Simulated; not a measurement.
# Li5MnAs6Se12: one cell, many SCF starts

Wanted: the lowest electronic state of Li5MnAs6Se12 in this cell. One SCF may end in a higher state, so several starts are tried. System: Li₅MnAs₆Se₁₂, a supercell of a measured crystal with one cation replaced (not relaxed); the cell holds 24 atoms. One Li of COD entry 4102048 is replaced by Mn, with no charge compensation.

Method: DFT PBE+U, PAW, plane waves, scalar-relativistic; U − J = 2.6 eV on Mn d.

**1. Starting point**

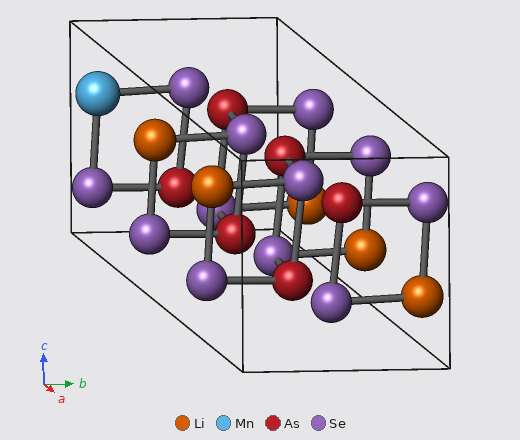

The starting structure, seen slightly off an axis (lithium orange, manganese blue, arsenic red, selenium purple).

Coordinates:

```
Li Mn As Se
1.0
    16.65219    0.00000    0.00000
    -0.08100    5.57647    0.00000
    -0.14763   -0.26699    5.57195
Li Mn As Se
5 1 6 12
Direct
  0.23983 0.94491 0.28173
  0.57316 0.94491 0.28173
  0.90650 0.94491 0.28173
  0.42684 0.05509 0.71827
  0.76017 0.05509 0.71827
  0.09350 0.05509 0.71827
  0.26823 0.53759 0.74965
  0.60156 0.53759 0.74965
  0.93489 0.53759 0.74965
  0.06511 0.46241 0.25035
  0.39844 0.46241 0.25035
  0.73177 0.46241 0.25035
  0.25317 0.49493 0.26993
  0.58650 0.49493 0.26993
  0.91983 0.49493 0.26993
  0.08017 0.50507 0.73007
  0.41350 0.50507 0.73007
  0.74683 0.50507 0.73007
  0.24802 0.96748 0.73043
  0.58135 0.96748 0.73043
  0.91469 0.96748 0.73043
  0.08531 0.03252 0.26957
  0.41865 0.03252 0.26957
  0.75198 0.03252 0.26957
```

In tables a label like Se24 counts atoms in the order of input.yaml; a structure file may count by element.

First come: usual moment, plain SCF; no spin polarisation; spin on, no moments given (the program may seed its own), plain SCF. What is tried next depends on their ends.

“Plain SCF” means no search for lower states. Ends within 0.2 meV/atom and 0.1 μB count as one state.

Moments by site are taken inside atomic spheres; the rest lies between them.

**2. Usual moment, plain SCF**

File input.yaml:

```yaml
crystal:
  lattice:
    - [16.65219, 0.0, 0.0]
    - [-0.081, 5.57647082, 0.0]
    - [-0.14763, -0.26698946, 5.57194704]
  atoms:
    - { symbol: Li, position: [0.23983, 0.94491, 0.28173] }
    - { symbol: Li, position: [0.57316333, 0.94491, 0.28173] }
    - { symbol: Li, position: [0.90649667, 0.94491, 0.28173] }
    - { symbol: Mn, position: [0.09350333, 0.05509, 0.71827], spin: 4.5 }
    - { symbol: Li, position: [0.42683667, 0.05509, 0.71827] }
    - { symbol: Li, position: [0.76017, 0.05509, 0.71827] }
    - { symbol: As, position: [0.26822667, 0.53759, 0.74965] }
    - { symbol: As, position: [0.60156, 0.53759, 0.74965] }
    - { symbol: As, position: [0.93489333, 0.53759, 0.74965] }
    - { symbol: As, position: [0.06510667, 0.46241, 0.25035] }
    - { symbol: As, position: [0.39844, 0.46241, 0.25035] }
    - { symbol: As, position: [0.73177333, 0.46241, 0.25035] }
    - { symbol: Se, position: [0.25316667, 0.49493, 0.26993] }
    - { symbol: Se, position: [0.5865, 0.49493, 0.26993] }
    - { symbol: Se, position: [0.91983333, 0.49493, 0.26993] }
    - { symbol: Se, position: [0.08016667, 0.50507, 0.73007] }
    - { symbol: Se, position: [0.4135, 0.50507, 0.73007] }
    - { symbol: Se, position: [0.74683333, 0.50507, 0.73007] }
    - { symbol: Se, position: [0.24802, 0.96748, 0.73043] }
    - { symbol: Se, position: [0.58135333, 0.96748, 0.73043] }
    - { symbol: Se, position: [0.91468667, 0.96748, 0.73043] }
    - { symbol: Se, position: [0.08531333, 0.03252, 0.26957] }
    - { symbol: Se, position: [0.41864667, 0.03252, 0.26957] }
    - { symbol: Se, position: [0.75198, 0.03252, 0.26957] }
magnetization:
  spin_polarized: true
hamiltonian:
  xc: pbe
  pseudopotentials: { kind: paw }
  hubbard: { sites: [{ species: Mn, l: d, u_eff: 2.6 }] }
basis:
  ecutwfc: 420
kpoints:
  mp_grid: { grid: [1, 2, 2] }
scf:
  occupations: { method: fermi_dirac, width: 0.01 }
  lower_state_search: "off"
output:
  forces: true
  stress: true
```

The run is started by

```bash
> dft run input.yaml --threads 4 --pin off --max-ram 9216MiB --backend cpu --events-out ev --progress --plain --runs-dir out
```

Standard output:

```text
Li: projections on atomic orbitals take those of the free atom 1s2 2s1, of charge +0.00 (hamiltonian.pseudopotentials.projection_atoms); the dataset's partial waves leave at most 8.9e-11 of an orbital's norm unspanned inside its sphere
Mn: projections on atomic orbitals take those of the free atom [Ne] 3s2 3p6 3d5 4s2, of charge +0.00 (hamiltonian.pseudopotentials.projection_atoms); the dataset's partial waves leave at most 9.0e-7 of an orbital's norm unspanned inside its sphere
As: projections on atomic orbitals take those of the free atom [Ar] 3d10 4s2 4p3, of charge +0.00 (hamiltonian.pseudopotentials.projection_atoms); the dataset's partial waves leave at most 1.7e-6 of an orbital's norm unspanned inside its sphere
Se: projections on atomic orbitals take those of the free atom [Ar] 3d10 4s2 4p4, of charge +0.00 (hamiltonian.pseudopotentials.projection_atoms); the dataset's partial waves leave at most 2.3e-6 of an orbital's norm unspanned inside its sphere
Engine: dft, aarch64-unknown-linux-gnu
Pseudopotentials: kind: paw
Pseudopotential: Li, paw, valence charge 3, recommended cutoff 420 eV (normal), Li.paw
Pseudopotential: Mn, paw, valence charge 15, recommended cutoff 420 eV (normal), Mn.paw
Pseudopotential: As, paw, valence charge 15, recommended cutoff 420 eV (normal), As.paw
Pseudopotential: Se, paw, valence charge 16, recommended cutoff 420 eV (normal), Se.paw
Functional definition: PBE
  parameter kappa = 0.804
  parameter beta = 0.06672455060314922
  exchange = pbe_x(kappa = kappa, mu = beta*pi^2/3)
  correlation = pbe_c(beta = beta)
Crystal: 24 atoms, lattice volume = 517.414 Å³
Basis set: ecut = 420 eV, 10109 PW (Γ), exchange–correlation on 240×80×80 points (8 copies of the dense FFT grid, shifted against one another)
Bands: 190, of which v1, the nominal top of the filled ones, is band 156 counted from 1 (155 counted from 0)
Symmetry: 1 space group operations
Space group: P1 (ITA 1), of the structure as read, at distance tolerance 8.0e-5 Å
Magnetic group: BNS 1.1 (UNI 1), of the structure as read, at distance tolerance 8.0e-5 Å
k-points: 4
Non-local potential: Li, projectors of the file, l = 0: 3, l = 1: 2, l = 2: 1
Non-local potential: Mn, projectors of the file, l = 0: 3, l = 1: 2, l = 2: 3, l = 3: 1
Non-local potential: As, projectors of the file, l = 0: 2, l = 1: 2, l = 2: 3, l = 3: 1
Non-local potential: Se, projectors of the file, l = 0: 2, l = 1: 2, l = 2: 3, l = 3: 1
PAW form: soft (Blöchl's): semilocal exchange-correlation on the pseudo side does not see the compensation charge
PAW one-centre angular grid: Li, 110 points (default); XC on 64 Gauss nodes
PAW one-centre angular grid: Mn, 590 points (default); XC on 64 Gauss nodes
PAW one-centre angular grid: As, 590 points (default); XC on 64 Gauss nodes
PAW one-centre angular grid: Se, 590 points (default); XC on 64 Gauss nodes
Initial density: superposition of atomic densities (chi_scale 0.1, normalization cell, long waves kept (reshape's long-wave potential 0.90 eV rms))
Starting moments: Σ|m| = 4.5 μB on 1 of 24 sites
Initial wavefunctions: pseudopotential atomic-orbital guess
Functional: x = pbe(κ = 0.804, μ = 0.2195149727645171), c = pbe(β = 0.06672455060314922)
SCF iter   1: F=—  HF=-99722.634461 eV  |F-HF|=—  |Δ(HF+E_count)|=         —  Δρ=1.62e-1 (↑3.77e-2 ↓1.62e-1)  dr2=5.24e2  dr2_m=2.00e1  M=0.150 μB ∫|m|=0.474 μB  β_m=0.30  ethr=3.10e-3  ⟨swp⟩=6.0  Hψ=5289  notcnv=0  defer=4
preconditioner: auto → Kerker (q_TF=auto, 2.508 Å⁻¹)  [metal: Δε(μ)=0.009 eV  Ē_g=9.787 eV  σ=0.010 eV  W_gap=0.21  n_scr=132 (ndim 8)  ℏωp=17.4 eV  f_vac=0.001  D(μ)=17.12/eV (n_scr^D=114)]
spin=Collinear: Kerker preconditioning applied to the charge; magnetization (m = ρ↑ − ρ↓) channel mixes plain (no charge-response kernel on spin).
SCF iter   2: F=—  HF=-99701.515225 eV  |F-HF|=—  |Δ(HF+E_count)|=    2.11e1  Δρ=5.02e-2 (↑5.02e-2 ↓3.00e-2)  dr2=3.06e1  dr2_m=6.06e-1  M=4.423 μB ∫|m|=4.733 μB  β_m=0.30  ethr=3.10e-3  ⟨swp⟩=5.2  Hψ=3888  notcnv=0  defer=219
preconditioner: auto → Resta (q_TF=auto, 2.508 Å⁻¹)  ε∞=4.2  [insulator: Δε(μ)=0.034 eV  Ē_g=9.672 eV  σ=0.010 eV  W_gap=0.69  n_scr=132 (ndim 8)  ℏωp=17.4 eV  f_vac=0.001  D(μ)=6.50/eV (n_scr^D=26)  ε∞_Penn≈4.2]
spin=Collinear: Resta preconditioning applied to the charge; magnetization (m = ρ↑ − ρ↓) channel mixes plain (no charge-response kernel on spin).
SCF iter   3: F=—  HF=-99696.728977 eV  |F-HF|=—  |Δ(HF+E_count)|=    4.79e0  Δρ=2.00e-2 (↑1.46e-2 ↓2.00e-2)  dr2=1.12e1  dr2_m=1.09e-1  M=4.590 μB ∫|m|=5.084 μB  β_m=0.30  ethr=3.10e-3  ⟨swp⟩=3.4  Hψ=3488  notcnv=0  defer=213
SCF iter   4: F=—  HF=-99695.821408 eV  |F-HF|=—  |Δ(HF+E_count)|=   9.08e-1  Δρ=1.42e-2 (↑8.05e-3 ↓1.42e-2)  dr2=2.27e0  dr2_m=1.74e-1  M=4.860 μB ∫|m|=5.016 μB  β_m=0.30  ethr=3.10e-3  ⟨swp⟩=3.1  Hψ=2222  notcnv=0  defer=209
Mixer restart at iter 4: flushing history
spin-set hold released at iteration 4 (the charge has settled, or the pull on large starting moments outlasts its swing): the magnetisation degrees of freedom join the quasi-Newton model from the next iteration; the mixer history was flushed
SCF iter   5: F=—  HF=-99695.594475 eV  |F-HF|=—  |Δ(HF+E_count)|=   2.27e-1  Δρ=9.24e-3 (↑7.28e-3 ↓9.24e-3)  dr2=1.07e0  dr2_m=1.63e-1  M=4.983 μB ∫|m|=5.074 μB  β_m=0.54  ethr=7.26e-4  ⟨swp⟩=3.8  Hψ=2477  notcnv=0  defer=209
SCF iter   6: F=—  HF=-99695.530590 eV  |F-HF|=—  |Δ(HF+E_count)|=   6.39e-2  Δρ=5.05e-3 (↑4.15e-3 ↓5.05e-3)  dr2=8.57e-1  dr2_m=5.80e-3  M=4.749 μB ∫|m|=5.046 μB  β_m=0.50  ethr=3.43e-4  ⟨swp⟩=3.9  Hψ=2522  notcnv=0  defer=210
SCF iter   7: F=—  HF=-99695.481601 eV  |F-HF|=—  |Δ(HF+E_count)|=   4.90e-2  Δρ=1.54e-3 (↑1.28e-3 ↓1.54e-3)  dr2=3.31e-1  dr2_m=1.53e-3  M=4.996 μB ∫|m|=5.139 μB  β_m=0.47  ethr=2.75e-4  ⟨swp⟩=4.0  Hψ=2541  notcnv=0  defer=212
SCF iter   8: F=—  HF=-99695.462696 eV  |F-HF|=—  |Δ(HF+E_count)|=   1.89e-2  Δρ=7.17e-4 (↑7.17e-4 ↓6.82e-4)  dr2=2.29e-2  dr2_m=2.95e-4  M=4.994 μB ∫|m|=5.140 μB  β_m=0.56  ethr=1.06e-4  ⟨swp⟩=2.8  Hψ=1762  notcnv=0  defer=212
SCF iter   9: F=—  HF=-99695.463215 eV  |F-HF|=—  |Δ(HF+E_count)|=   5.19e-4  Δρ=4.07e-4 (↑4.06e-4 ↓4.07e-4)  dr2=1.49e-2  dr2_m=2.07e-5  M=4.998 μB ∫|m|=5.143 μB  β_m=0.55  ethr=7.34e-6  ⟨swp⟩=3.9  Hψ=1724  notcnv=0  defer=212
SCF iter  10: F=—  HF=-99695.463185 eV  |F-HF|=—  |Δ(HF+E_count)|=   3.04e-5  Δρ=2.48e-4 (↑2.10e-4 ↓2.48e-4)  dr2=2.26e-3  dr2_m=5.65e-5  M=4.995 μB ∫|m|=5.144 μB  β_m=0.64  ethr=4.77e-6  ⟨swp⟩=3.2  Hψ=1674  notcnv=0  defer=212
SCF iter  11: F=—  HF=-99695.463697 eV  |F-HF|=—  |Δ(HF+E_count)|=   5.13e-4  Δρ=1.21e-4 (↑9.80e-5 ↓1.21e-4)  dr2=4.21e-4  dr2_m=4.42e-6  M=4.997 μB ∫|m|=5.144 μB  β_m=0.74  ethr=7.25e-7  ⟨swp⟩=2.6  Hψ=2137  notcnv=0  defer=212
SCF iter  12: F=—  HF=-99695.463867 eV  |F-HF|=—  |Δ(HF+E_count)|=   1.69e-4  Δρ=3.85e-5 (↑3.85e-5 ↓3.43e-5)  dr2=6.34e-5  dr2_m=8.79e-7  M=4.996 μB ∫|m|=5.145 μB  β_m=0.68  ethr=1.35e-7  ⟨swp⟩=2.1  Hψ=2333  notcnv=0  defer=212
SCF iter  13: F=—  HF=-99695.463782 eV  |F-HF|=—  |Δ(HF+E_count)|=   8.53e-5  Δρ=1.30e-5 (↑1.30e-5 ↓1.15e-5)  dr2=5.22e-6  dr2_m=1.06e-7  M=4.996 μB ∫|m|=5.145 μB  β_m=0.67  ethr=2.03e-8  ⟨swp⟩=2.0  Hψ=2706  notcnv=0  defer=212
SCF iter  14: F=—  HF=-99695.463784 eV  |F-HF|=—  |Δ(HF+E_count)|=   2.57e-6  Δρ=7.71e-6 (↑7.71e-6 ↓7.59e-6)  dr2=1.15e-6  dr2_m=2.77e-8  M=4.997 μB ∫|m|=5.145 μB  β_m=0.73  ethr=1.67e-9  ⟨swp⟩=2.0  Hψ=2484  notcnv=0  defer=212
SCF iter  15: F=—  HF=-99695.463785 eV  |F-HF|=—  |Δ(HF+E_count)|=   8.84e-7  Δρ=3.98e-6 (↑3.98e-6 ↓3.02e-6)  dr2=3.35e-7  dr2_m=5.22e-9  M=4.997 μB ∫|m|=5.145 μB  β_m=0.71  ethr=3.68e-10  ⟨swp⟩=2.0  Hψ=2428  notcnv=0  defer=212
SCF iter  16: F=—  HF=-99695.463785 eV  |F-HF|=—  |Δ(HF+E_count)|=   1.71e-7  Δρ=2.47e-6 (↑2.47e-6 ↓1.59e-6)  dr2=1.40e-7  dr2_m=2.26e-9  M=4.997 μB ∫|m|=5.145 μB  β_m=0.67  ethr=3.21e-11  ⟨swp⟩=4.0  Hψ=5021  notcnv=0
SCF iter  17: F=—  HF=-99695.463785 eV  |F-HF|=—  |Δ(HF+E_count)|=   2.84e-8  Δρ=8.87e-7 (↑8.03e-7 ↓8.87e-7)  dr2=1.25e-7  dr2_m=1.85e-10  M=4.997 μB ∫|m|=5.145 μB  β_m=0.64  ethr=3.21e-11  ⟨swp⟩=3.2  Hψ=4060  notcnv=0
SCF iter  18: F=-99695.463785 eV  HF=-99695.463785 eV  |F-HF|=1.45e-8  |Δ(HF+E_count)|=   1.63e-9  Δρ=6.20e-7 (↑6.20e-7 ↓5.47e-7)  dr2=2.00e-8  dr2_m=5.42e-11  M=4.997 μB ∫|m|=5.145 μB  ethr=3.21e-11  ⟨swp⟩=2.0  Hψ=4116  notcnv=0
the last iteration of the SCF fills more bands at one k-point than at another: 158 at σ=↑ k=0 and 160 at σ=↑ k=3; 153 at σ=↓ k=0 and 155 at σ=↓ k=3 (a band counts as filled where it holds over half of its capacity, the bands of one level by their mean; [...]
SCF 1 converged in 18 iterations: F = -99695.463785 eV  dr2 = 2.00e-8
SCF converged after 18 iterations
Magnetization: 4.9965 μB (158.4983 up, 153.5017 down)
Absolute magnetization: 5.1453 μB (∫|ρ↑−ρ↓|, with the PAW one-centre terms)
Spin contamination: 0.0762 ħ² per cell (⟨S²⟩ above its minimum at these occupations)
Per-site moments (μB) at R_I (Å): [(0.0023846095077207146, 1.0316926367506958), (0.00016179989289435152, 1.0316926367506958), (0.001411625889335818, 1.0316926367506958), (4.299168709048329, 1.0316926367506956), (0.0013795678883448703, 1.0316926367506956), (0.0011287582577587773, 1.0316926367506956), (0.010781414963930631, 1.0035512739756185), (0.0004609805615538211, 1.0035512739756185), (0.02090713707662831, 1.003551263572094), (0.024726549588660777, 1.0035512635720942), (0.0044207819188712295, 1.0035512739756187), (0.0004942728668309377, 1.0035512739756185), (0.001687471924002443, 1.0038099222826609), (0.001347721330744716, 1.0038099222826615), (0.015270582241773223, 1.0038099907235634), (0.006347262864581468, 1.0038099907235634), (0.003558049363560464, 1.003809922282661), (-0.0007999668755926921, 1.0038099222826609), (-0.0017029633096172238, 1.0035512739756185), (0.004043825371687017, 1.0035512739756185), (0.017687944607426148, 1.003551263572094), (0.007894192907885074, 1.0035512635720942), (-0.0007072245917579837, 1.0035512739756187), (0.004001997186696005, 1.0035512739756185)]
Free energy (F): -99695.463785 eV
Harris-Foulkes:  -99695.463785 eV  (|F-HF|=1.45e-8)
Internal energy: -99695.463520 eV  (E = F + TS)
E sigma→0 (E₀):  -99695.463653 eV
Entropy (-TS):   -0.000265 eV (-0.011 meV/atom)
Fermi energy:    7.686292 eV
--- Per-component energies (eV) ---
  E_band       = -6992.255267
  E_kinetic    = 2447.392031
  E_local      = -45486.061686  (includes V_loc(G=0)·N_el)
  E_nonlocal   = -11084.722145
  E_hartree    = 22674.429259
  E_xc         = -1893.048257
  E_vxc        = -1867.328308  (∫ρ·V_xc dr)
  E_hubbard    = 0.485062  (on-site DFT+U / exact-exchange correction)
  E_vhub       = -5.936302  (the Hubbard potential's part of the band-sum identity)
  E_paw        = -35353.207685  (= ΣΔE_a)
  E_vpaw       = 3655.554684  (= ΣTr[D̂ρ^β])
  E_aug_tail   = -0.007117  (compensation charges beyond the density's cutoff)
  E_ewald      = -31000.722982
  E_smearing   = -0.000265  (= −TS)
  E_closure    = 0.000000  (closes the sum)
  Σ components = -99695.463785   (vs F -99695.463785, Δ=0.00e0)
--- Forces (eV/Å), atoms counted from 1 ---
  atom   1  Li     0.31710559     0.38259703    -0.32008527
  atom   2  Li     0.19620657     0.39978439    -0.31223978
  atom   3  Li     0.07848935     0.40577149    -0.32304420
  atom   4  Mn    -0.21152986    -0.88831810     0.60797631
  atom   5  Li    -0.07316757    -0.39235317     0.30267246
  atom   6  Li    -0.31849135    -0.36507652     0.30947129
  atom   7  As     0.34560062     0.68425437    -0.07700810
  atom   8  As     0.22482469     1.38165097     0.02813342
  atom   9  As    -0.35094340     0.94541160    -0.22832839
  atom  10  As    -0.27406884    -0.47886029    -0.01172313
  atom  11  As    -0.11013492    -1.28564637     0.02511721
  atom  12  As    -0.28728312    -1.22238504     0.01977411
  atom  13  Se     0.24397017    -0.34333238    -0.33580224
  atom  14  Se     0.38344004    -0.38136247    -0.58221644
  atom  15  Se     0.39774736    -0.39386341     0.03089649
  atom  16  Se    -0.08621777     0.63796532     0.25499407
  atom  17  Se    -0.49677789     0.42785312     0.40004182
  atom  18  Se    -0.27967136     0.36005315     0.53389768
  atom  19  Se     0.08416280    -0.20874464     0.70537294
  atom  20  Se     0.28541714    -0.80749179     0.74128453
  atom  21  Se     0.84047596    -0.55399709     0.66478638
  atom  22  Se    -0.31685566     0.21981002    -1.05270977
  atom  23  Se    -0.34767011     0.78233670    -0.67545653
  atom  24  Se    -0.24463489     0.69395819    -0.70581951
  max |Σ_I F_I| component: 1.51e-5 eV/Å
--- Stress (GPa, compression-positive) ---
       -1.985841       1.457548       0.408714
        1.457548       3.994076       1.943196
        0.408714       1.943196       7.007416
  P = ⅓ Tr σ = 3.0052 GPa (30.052 kbar)
Occupation matrices written to <dir>
```

It took 25 s on 4 threads of Arm Neoverse V2, shared host; peak memory 2.3 GiB.

The state reached is ferromagnetic, site moments Mn4 4.30 μB, total 5.00 μB per cell, no gap on the k-mesh.

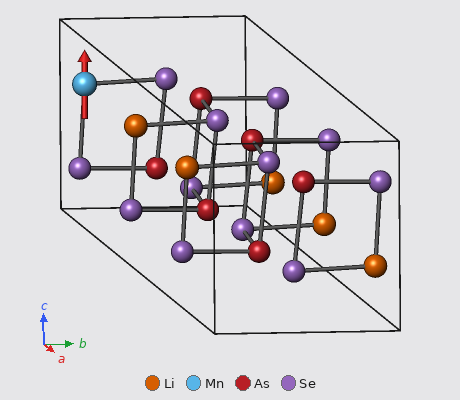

Arrows show the site moments: red and blue are opposite signs, and length grows with size. The axis is drawn upright for the eye.

[end of part 1 of 3]
